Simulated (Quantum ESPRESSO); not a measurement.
# Infrared spectrum of CaO from first principles

Lime (CaO, space group Fm3̄m, No. 225); a = 4.704 Å. Zone-centre modes computed with LDA in Quantum ESPRESSO, at the computed lattice constants. Each line is drawn with a width of 8 cm⁻¹, chosen for the plot; the lines are those of transverse modes, and the longitudinal ones of polar modes lie higher.

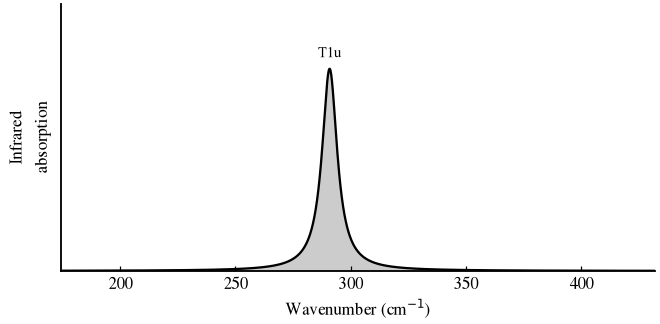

With two atoms in the primitive cell there are 3 optical modes. The two transverse ones lie at 290.9 cm⁻¹; the longitudinal one is lifted by its electric field.

Wall times in the study that this comes from, which may hold more runs than are used here (LDA, CaO, 2 atoms, k-mesh 8×8×8, cutoff 84 Ry), on shared hosts:

| program | run | q-mesh | hardware | wall time |
| --- | --- | --- | --- | --- |
| Quantum ESPRESSO's pw.x | SCF | – | 4 MPI ranks of Arm Neoverse V1 | 9.9 s |
| Quantum ESPRESSO's ph.x | phonons by linear response | 2×2×2 | 4 MPI ranks of Arm Neoverse V1 | 5 min |
| Quantum ESPRESSO's dynmat.x | zone-centre modes, IR and Raman | – | 1 thread of Arm Neoverse V1 | 0.47 s |

Each time is that of one step. Some steps read the files of earlier runs, which need not all be listed here.

[This study's Quantum ESPRESSO runs used version 7.5.]
